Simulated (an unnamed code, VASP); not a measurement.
# Cross-check of BaTiO3 between VASP and the unnamed code

Aim: how closely do two programs agree when they are given the same cell, functional and k mesh? The cell is taken from a series of runs on this material, whose earlier steps may have relaxed or scaled it; both programs get it as it stands.

Main program and level: unnamed code; plane waves, with VASP 6.6.1 beside it; single point at PBEsol.

## (1) Starting point

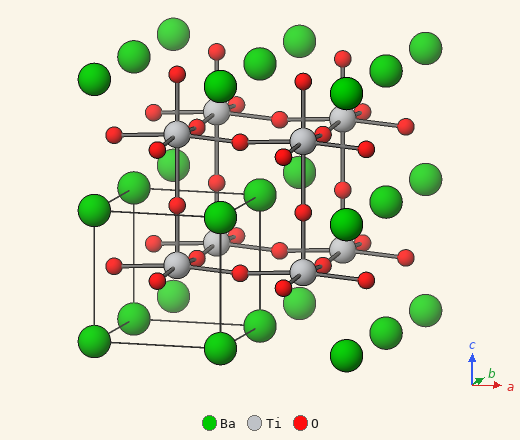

The starting structure, seen slightly off an axis (barium green, titanium light grey, oxygen red). 2×2×2 cells are drawn. Some periodic images of atoms are drawn too.

Coordinates:

```xyz
5
Lattice="3.9905 0.0000 0.0000 0.0000 3.9905 0.0000 0.0000 0.0000 4.0230" Properties=species:S:1:pos:R:3 pbc="T T T"
Ba    0.0000    0.0000    0.0000
Ti    1.9952    1.9952    2.1000
O     1.9952    1.9952    3.9385
O     1.9952    0.0000    1.9632
O     0.0000    1.9952    1.9632
```

## (2) VASP: single point, PBEsol

With cell and atoms fixed, the geometry can't cause a difference; cores, projectors, grids and the points listed under the comparison can.

Lines of VASP's logs that name or quote its potential files are left out.

Input file INCAR:

```
SYSTEM = BaTiO3
PREC = Accurate
ENCUT = 520
EDIFF = 1E-06
NELM = 100
ISMEAR = 0
SIGMA = 0.05
LREAL = .FALSE.
ALGO = Normal
GGA = PS
NBANDS = 26
LASPH = .TRUE.
LORBIT = 11
LWAVE = .FALSE.
LCHARG = .FALSE.
KPAR = 2
ISIF = 2
```

Input file POSCAR:

```
BaTiO3
1.0
    3.9904800000      0.0000000000      0.0000000000
    0.0000000000      3.9904800000      0.0000000000
    0.0000000000      0.0000000000      4.0230300000
Ba Ti O
1 1 3
Direct
    0.0000000000      0.0000000000      0.0000000000
    0.5000000000      0.5000000000      0.5220000000
    0.5000000000      0.5000000000      0.9790000000
    0.5000000000      0.0000000000      0.4880000000
    0.0000000000      0.5000000000      0.4880000000
```

Input file KPOINTS:

```
Automatic mesh
0
Gamma
6 6 6
0 0 0
```

The projector-augmented-wave data sets are Ba_sv, Ti_sv and O (PBE family, release 64).

Launch:

```console
$ mpirun -np 2 vasp_std
```

Numbers of over 12 decimals in the logs are rounded to 6 here.

Output:

```text
[banner, memory and clock lines left out]
running    2 mpi-ranks, on    1 nodes
 distrk:  each k-point on    1 cores,    2 groups
 distr:  one band on    1 cores,    1 groups

 POSCAR found type information on POSCAR BaTiO
 POSCAR found :  3 types and       5 ions
|                                                                             |
|               ----> ADVICE to this user running VASP <----                  |
|                                                                             |
|     You enforced a specific xc type in the INCAR file but a different       |
|     [... a line on the potential file left out ...]
|     I HOPE YOU KNOW WHAT YOU ARE DOING!                                     |
|                                                                             |

 LDA part: xc-table for (Slater+PW92), standard interpolation
 POSCAR, INCAR and KPOINTS ok, starting setup
 FFT: planning ... GRIDC
 FFT: planning ... GRID_SOFT
 FFT: planning ... GRID
 WAVECAR not read
 entering main loop
       N       E                     dE             d eps       ncg     rms          rms(c)
DAV:   1     0.443716503235E+03    0.44372E+03   -0.21278E+04  2080   0.168E+03
DAV:   2    -0.314200505896E+01   -0.44686E+03   -0.43148E+03  2452   0.454E+02
DAV:   3    -0.499072813986E+02   -0.46765E+02   -0.46502E+02  3016   0.142E+02
DAV:   4    -0.520273192958E+02   -0.21200E+01   -0.21172E+01  3012   0.265E+01
DAV:   5    -0.520941777950E+02   -0.66858E-01   -0.66845E-01  2934   0.377E+00    0.232E+01
DAV:   6    -0.421926504175E+02    0.99015E+01   -0.60499E+01  3052   0.713E+01    0.993E+00
DAV:   7    -0.421537061365E+02    0.38944E-01   -0.10312E+01  2758   0.232E+01    0.679E+00
DAV:   8    -0.419876757903E+02    0.16603E+00   -0.10454E+00  2678   0.964E+00    0.261E+00
DAV:   9    -0.420074164341E+02   -0.19741E-01   -0.23009E-01  2714   0.306E+00    0.107E+00
DAV:  10    -0.419983052621E+02    0.91112E-02   -0.87066E-02  2724   0.249E+00    0.541E-01
DAV:  11    -0.419951380522E+02    0.31672E-02   -0.14828E-02  3204   0.102E+00    0.690E-02
DAV:  12    -0.419950378124E+02    0.10024E-03   -0.92119E-04  2410   0.275E-01    0.393E-02
DAV:  13    -0.419950226329E+02    0.15179E-04   -0.33208E-04  2964   0.187E-01    0.400E-02
DAV:  14    -0.419950007908E+02    0.21842E-04   -0.84604E-05  2458   0.614E-02    0.122E-02
DAV:  15    -0.419949989927E+02    0.17981E-05   -0.15977E-05  2864   0.277E-02    0.453E-03
DAV:  16    -0.419949990365E+02   -0.43809E-07   -0.18257E-06  1470   0.116E-02
   1 F= -.41994999E+02 E0= -.41994999E+02  d E =-.292299E-14
```

OUTCAR, selected parts (step 2):

```text
ion  position               nearest neighbor table
   1  0.000  0.000  0.000-   4 2.80   5 2.80   5 2.80   4 2.80   3 2.82   3 2.82   3 2.82   3 2.82
                             4 2.87   5 2.87   4 2.87   5 2.87   2 3.41   2 3.41   2 3.41   2 3.41
   2  0.500  0.500  0.522-   3 1.84   4 2.00   5 2.00   4 2.00   5 2.00   3 2.18   1 3.41   1 3.41
                             1 3.41   1 3.41   1 3.52   1 3.52   1 3.52   1 3.52
   3  0.500  0.500  0.979-   2 1.84   2 2.18   1 2.82   1 2.82   1 2.82   1 2.82
   4  0.500  0.000  0.488-   2 2.00   2 2.00   1 2.80   1 2.80   1 2.87   1 2.87
   5  0.000  0.500  0.488-   2 2.00   2 2.00   1 2.80   1 2.80   1 2.87   1 2.87

  LATTYP: Found a simple tetragonal cell.
 ALAT       =     3.9904800000
 C/A-ratio  =     1.0081569135

 Subroutine GETGRP returns: Found  8 space group operations
 (whereof  8 operations were pure point group operations)

The static configuration has the point symmetry C_4v.

 Found     40 irreducible k-points:

   k-points           NKPTS =     40   k-points in BZ     NKDIM =     40   number of bands    NBANDS=     26

   dimension x,y,z NGX =    30 NGY =   30 NGZ =   30
   dimension x,y,z NGXF=    60 NGYF=   60 NGZF=   60

   ENCUT  =  520.0 eV  38.22 Ry    6.18 a.u.   7.42  7.42  7.48*2*pi/ulx,y,z

   NELECT =      40.0000    total number of electrons

 k-points in reciprocal lattice and weights: Automatic mesh
   0.00000000  0.00000000  0.00000000       0.005
   0.16666667  0.00000000  0.00000000       0.019
   0.33333333  0.00000000  0.00000000       0.019
   0.50000000  0.00000000  0.00000000       0.009
   0.16666667  0.16666667  0.00000000       0.019
   0.33333333  0.16666667  0.00000000       0.037
   0.50000000  0.16666667  0.00000000       0.019
   0.33333333  0.33333333  0.00000000       0.019
   0.50000000  0.33333333  0.00000000       0.019
[...]
0.50000000  0.33333333  0.50000000       0.019
   0.50000000  0.50000000  0.50000000       0.005

 average (electrostatic) potential at core
       1 -32.7758       2 -76.6122       3 -69.8615       4 -69.6189       5 -69.6189

 E-fermi :   4.0263

 k-point     1 :       0.0000    0.0000    0.0000
  band No.  band energies     occupation
    ...
     16       2.3543      2.00000
     17       2.5833      2.00000
     18       3.3226      2.00000
     19       3.3951      2.00000
     20       3.3951      2.00000
     21       5.5264      0.00000
     22       5.9068      0.00000
     23       5.9068      0.00000
     24       7.8530      0.00000
     25       8.0475      0.00000
    ...

 k-point     2 :       0.1667    0.0000    0.0000
  band No.  band energies     occupation
    ...
     16       2.1478      2.00000
     17       2.4074      2.00000
     18       2.8450      2.00000
     19       3.1386      2.00000
     20       3.2695      2.00000
     21       5.9207      0.00000
     22       6.0763      0.00000
     23       6.1804      0.00000
     24       7.9912      0.00000
     25       8.5785      0.00000
    ...

 k-point     3 :       0.3333    0.0000    0.0000
  band No.  band energies     occupation
    ...
     16       1.9363      2.00000
     17       2.0101      2.00000
     18       2.2112      2.00000
     19       2.7806      2.00000
     20       2.9367      2.00000
     21       6.0027      0.00000
     22       6.9185      0.00000
     23       6.9496      0.00000
     24       7.9875      0.00000
     25       9.3900      0.00000
    ...

  Total       -0.5047973     -0.5047973      0.4659688      0.0000000      0.0000000      0.0000000
  in kB      -12.6247878    -12.6247878     11.6537002      0.0000000      0.0000000      0.0000000
  external PRESSURE =      -4.5319584 kB  Pullay stress =       0.0000000 kB

  energy-cutoff  :      520.00
  volume of cell :       64.06
      direct lattice vectors                 reciprocal lattice vectors
     3.990480000  0.000000000  0.000000000     0.250596419  0.000000000  0.000000000
     0.000000000  3.990480000  0.000000000     0.000000000  0.250596419  0.000000000
     0.000000000  0.000000000  4.023030000     0.000000000  0.000000000  0.248568865

 POSITION                                       TOTAL-FORCE (eV/Angst)
 -----------------------------------------------------------------------------------
      0.00000      0.00000      0.00000        -0.000000     -0.000000      0.140179
      1.99524      1.99524      2.10002        -0.000000      0.000000     -0.203231
      1.99524      1.99524      3.93855        -0.000000     -0.000000     -0.005590
      1.99524      0.00000      1.96324        -0.000000     -0.000000      0.034321
      0.00000      1.99524      1.96324         0.000000     -0.000000      0.034321
 -----------------------------------------------------------------------------------
    total drift:                                0.000000      0.000000      0.000068

  FREE ENERGIE OF THE ION-ELECTRON SYSTEM (eV)
  ---------------------------------------------------
  free  energy   TOTEN  =       -41.9949990365 eV

  energy  without entropy=      -41.9949990365  energy(sigma->0) =      -41.99499904

 total charge
# of ion       s       p       d       tot
------------------------------------------
    1        2.003   5.634   0.338   7.975
    2        2.221   6.281   1.764  10.265
    3        1.564   3.452   0.000   5.016
    4        1.558   3.449   0.000   5.007
    5        1.558   3.449   0.000   5.007
--------------------------------------------------
tot          8.904  22.265   2.101  33.270

[... 3 further parts left out ...]
```

The run ends at a pressure of -0.45 GPa, with forces up to 0.20 eV/Å.

## (3) the unnamed code: single point, PBEsol

The unnamed code runs on its default PAW (the set named soft_2) files.

The same cell, functional, mesh and smearing now go to the unnamed code, which takes its cutoff from its data sets.

Input file input.yaml:

```yaml
crystal:
  lattice:
    - [3.99048, 0.0, 0.0]
    - [0.0, 3.99048, 0.0]
    - [0.0, 0.0, 4.02303]
  atoms:
    - { symbol: Ba, position: [0.0, 0.0, 0.0] }
    - { symbol: Ti, position: [0.5, 0.5, 0.522] }
    - { symbol: O, position: [0.5, 0.5, 0.979] }
    - { symbol: O, position: [0.5, 0.0, 0.488] }
    - { symbol: O, position: [0.0, 0.5, 0.488] }
hamiltonian:
  xc: pbesol
  pseudopotentials: { kind: paw }
kpoints:
  mp_grid: { grid: [6, 6, 6] }
scf:
  occupations: { method: gaussian, width: 0.05 }
  n_extra_bands: 5
output:
  forces: true
  stress: true
  eigenvalues: true
```

Launch:

```console
$ dft run input.yaml --threads 2 --pin off --max-ram 4608MiB --backend cpu --events-out ev --progress --plain --runs-dir out
```

Output:

```text
scf.n_extra_bands = 5 over 20 filled bands (N_el = 40.0): the run solves 25 bands
Engine: dft, aarch64-unknown-linux-gnu
Pseudopotentials: kind: paw
Pseudopotential: Ba, paw, valence charge 10, recommended cutoff 420 eV (normal), Ba.paw
Pseudopotential: Ti, paw, valence charge 12, recommended cutoff 420 eV (normal), Ti.paw
Pseudopotential: O, paw, valence charge 6, recommended cutoff 420 eV (normal), O.paw
Functional definition: PBEsol
  exchange = pbesol_x
  correlation = pbesol_c
Crystal: 5 atoms, lattice volume = 64.062 Å³
Basis set: ecut = 420 eV, 1245 PW (Γ), exchange–correlation on 54×54×54 points (8 copies of the dense FFT grid, shifted against one another)
Bands: 25, of which v1, the nominal top of the filled ones, is band 20 counted from 1 (19 counted from 0)
Symmetry: 8 space group operations
Space group: P4mm (ITA 99), of the structure as read, at distance tolerance 4.0e-5 Å
k-points: 40 of 216 (time reversal used)
Non-local potential: Ba, projectors of the file, l = 0: 3, l = 1: 2, l = 2: 2, l = 3: 2
Non-local potential: Ti, projectors of the file, l = 0: 3, l = 1: 2, l = 2: 3, l = 3: 1
Non-local potential: O, projectors of the file, l = 0: 2, l = 1: 2, l = 2: 1
PAW form: soft (Blöchl's): semilocal exchange-correlation on the pseudo side does not see the compensation charge
PAW frozen core: Ba, regenerated for the run's functional, and the local potential with it (the file was generated under x = pbe(κ = 0.804, μ = 0.219515), c = pbe(β = 0.066725))
PAW frozen core: Ti, regenerated for the run's functional, and the local potential with it (the file was generated under x = pbe(κ = 0.804, μ = 0.219515), c = pbe(β = 0.066725))
PAW frozen core: O, regenerated for the run's functional, and the local potential with it (the file was generated under x = pbe(κ = 0.804, μ = 0.219515), c = pbe(β = 0.066725))
PAW one-centre angular grid: Ba, 194 points (default); XC on 64 Gauss nodes
PAW one-centre angular grid: Ti, 590 points (default); XC on 64 Gauss nodes
PAW one-centre angular grid: O, 110 points (default); XC on 64 Gauss nodes
Initial density: superposition of atomic densities (neutral atoms: chi_scale 0, normalization atom), corrected by the library's trained network
Initial wavefunctions: pseudopotential atomic-orbital guess
Functional: x = pbesol(κ = 0.804, μ = 0.123457), c = pbesol(β = 0.046)
SCF iter   1: F=—  HF=-10027.500897 eV  |F-HF|=—  |Δ(HF+E_count)|=         —  Δρ=1.70e-2  dr2=1.61e-1  ethr=1.77e-3  ⟨swp⟩=6.1  Hψ=5009  notcnv=0
preconditioner: auto → Resta (q_TF=auto, 2.522 Å⁻¹)  ε∞=5.8  [insulator: Δε(μ)=1.619 eV  Ē_g=11.965 eV  σ=0.050 eV  W_gap=1.00  n_scr=18 (ndim 8)  ℏωp=26.2 eV  f_vac=0.000  D(μ)=0.00/eV (n_scr^D=0)  ε∞_Penn≈5.8]
SCF iter   2: F=—  HF=-10027.468015 eV  |F-HF|=—  |Δ(HF+E_count)|=   3.29e-2  Δρ=4.35e-3  dr2=1.45e-2  ethr=4.01e-4  ⟨swp⟩=2.3  Hψ=1810  notcnv=0  defer=40
SCF iter   3: F=—  HF=-10027.466335 eV  |F-HF|=—  |Δ(HF+E_count)|=   1.68e-3  Δρ=1.46e-3  dr2=1.65e-3  ethr=3.63e-5  ⟨swp⟩=2.3  Hψ=1366  notcnv=0  defer=40
SCF iter   4: F=—  HF=-10027.466138 eV  |F-HF|=—  |Δ(HF+E_count)|=   1.97e-4  Δρ=1.37e-4  dr2=1.20e-5  ethr=4.12e-6  ⟨swp⟩=2.0  Hψ=1373  notcnv=0  defer=40
SCF iter   5: F=—  HF=-10027.465890 eV  |F-HF|=—  |Δ(HF+E_count)|=   2.48e-4  Δρ=2.65e-5  dr2=5.13e-7  ethr=2.99e-8  ⟨swp⟩=2.1  Hψ=1731  notcnv=0  defer=40
SCF iter   6: F=-10027.465890 eV  HF=-10027.465890 eV  |F-HF|=7.52e-9  |Δ(HF+E_count)|=   1.01e-7  Δρ=8.38e-6  dr2=2.96e-8  ethr=2.50e-10  ⟨swp⟩=10.2  Hψ=5612  notcnv=0
SCF 1 converged in 6 iterations: F = -10027.465890 eV  dr2 = 2.96e-8
  greatest PAW one-centre occupation: 0.999 electrons in one spin orbital (limit 2), on the Ti atom at site 1 (counted from 0), in its partial waves of l = 0
SCF converged after 6 iterations
Free energy (F): -10027.465890 eV
Harris-Foulkes:  -10027.465890 eV  (|F-HF|=7.52e-9)
Internal energy: -10027.465890 eV  (E = F + TS)
E sigma→0 (E₀):  -10027.465890 eV
Fermi energy:    11.161434 eV
--- Per-component energies (eV) ---
  E_band       = -142.909940
  E_kinetic    = 967.699012
  E_local      = -2101.936201  (includes V_loc(G=0)·N_el)
  E_nonlocal   = 207.076923
  E_hartree    = 818.468362
  E_xc         = -486.162039
  E_vxc        = -542.974353  (∫ρ·V_xc dr)
  E_paw        = -6616.839473  (= ΣΔE_a)
  E_vpaw       = -309.722698  (= ΣTr[D̂ρ^β])
  E_aug_tail   = 0.007426  (compensation charges beyond the density's cutoff)
  E_ewald      = -2816.176581
  E_core_change = 0.396681  (= ΣΔE_core)
  E_smearing   = -0.000000  (= −TS)
  E_closure    = -0.000000  (closes the sum)
  Σ components = -10027.465890   (vs F -10027.465890, Δ=0.00e0)
--- Forces (eV/Å), atoms counted from 1 ---
  atom   1  Ba     0.00000000    -0.00000000     0.15615543
  atom   2  Ti    -0.00000000    -0.00000000    -0.14614051
  atom   3  O     -0.00000000    -0.00000000    -0.06215790
  atom   4  O      0.00000000     0.00000000     0.02603965
  atom   5  O     -0.00000000     0.00000000     0.02603965
  max |Σ_I F_I| component: 6.37e-5 eV/Å
--- Stress (GPa, compression-positive) ---
       -3.090358       0.000000       0.000000
        0.000000      -3.090358       0.000000
        0.000000       0.000000      -0.793334
  P = ⅓ Tr σ = -2.3247 GPa (-23.247 kbar)
--- Band table (eV; the first three rows and the last of 40) ---
  k-point 0: bands = [... 16 lower, 9.0390, 9.8387, 9.9064, 9.9064, 12.0692, 12.4420, 12.4420, 14.3978, ... 1 higher]
  k-point 1: bands = [... 16 lower, 8.8191, 9.3366, 9.8172, 9.8172, 12.1019, 12.8494, 12.8494, 14.3954, ... 1 higher]
  k-point 2: bands = [... 16 lower, 8.4385, 8.6014, 9.6454, 9.6454, 12.1696, 13.5846, 13.5846, 14.3952, ... 1 higher]
  k-point 39: bands = [... 16 lower, 7.8548, 10.0792, 10.0792, 10.2537, 14.5089, 14.5216, 14.5216, 16.6896, ... 1 higher]
```

The job ended after 6.3 s (2 threads of Arm Neoverse N1, shared host; peak memory 0.38 GiB).

The run ends at a pressure of -2.32 GPa, with forces up to 0.16 eV/Å.

## (4) Side by side

Known differences besides the PAW data sets themselves: the cutoff is 420 eV in the unnamed code and 520 eV in VASP; the unnamed code makes its cores anew for this functional, VASP keeps those of its PBE data sets. Total energies have different zeros and are not compared.

Both answers:

```
              quantity  unnamed  VASP  difference
        pressure (GPa)   -2.32  -0.45       -1.87
gap on the k mesh (eV)   1.815  1.748      +0.068
```

Forces (eV/Å; atoms numbered as in POSCAR):

```
atom       unnamed x, y, z          VASP x, y, z
 Ba1   0.000, 0.000, 0.156   0.000, 0.000, 0.140
 Ti2  0.000, 0.000, -0.146  0.000, 0.000, -0.203
  O3  0.000, 0.000, -0.062  0.000, 0.000, -0.006
  O4   0.000, 0.000, 0.026   0.000, 0.000, 0.034
  O5   0.000, 0.000, 0.026   0.000, 0.000, 0.034
```

The forces differ by 21 meV/Å r.m.s., which is 32.9 % of the r.m.s. force of 0.06 eV/Å (both taken over all components). The unnamed code's pressure holds a Pulay correction of 0.59 GPa; VASP's holds none.

## (5) What moves the difference

The difference is large enough to ask for its cause, so further runs change the set-up of one program at a time, as the table lists.

```
                                                                       run  r.m.s. force difference (meV/Å)
                                                                  as above                               21
VASP with the data sets Ba_sv_GW, Ti_sv_GW and O_GW and a cutoff of 670 eV                              1.6
      VASP with the data sets Ba_sv, Ti_sv and O_h and a cutoff of 1230 eV                               11
```

## (6) Results

| Property | Result |
| --- | --- |
| r.m.s. force difference (single point, PBEsol) | 21 meV/Å |
| difference in pressure (single point, PBEsol) | -1.9 GPa |
| difference in gap on the k mesh (single point, PBEsol) | 0.068 eV |

**Reading.** The difference in pressure is -1.9 GPa (single point, PBEsol), beyond the 1 GPa picked in this series as the mark of a large difference. Also far apart in the single point, PBEsol pair: the difference in pressure, -1.9 GPa. For single point, PBEsol: with VASP with the data sets Ba_sv_GW, Ti_sv_GW and O_GW and a cutoff of 670 eV the r.m.s. force difference shrinks in size, from 21 to 1.6 meV/Å. How closely two codes agree says nothing of how well the functional describes the real material.

[Lines on the potential files, build, host, timing and source positions are cut from VASP's logs without a mark.]

[Logs are printed without paths, hosts, clocks, repeated set-up lines and the standing remarks that a program may print on its own settings, such as how far it seeks lower states.]

[Hosts, paths, dates, database ids (printed as entryN), source tags and the programs' standing remarks are cut or masked in the printed files.]
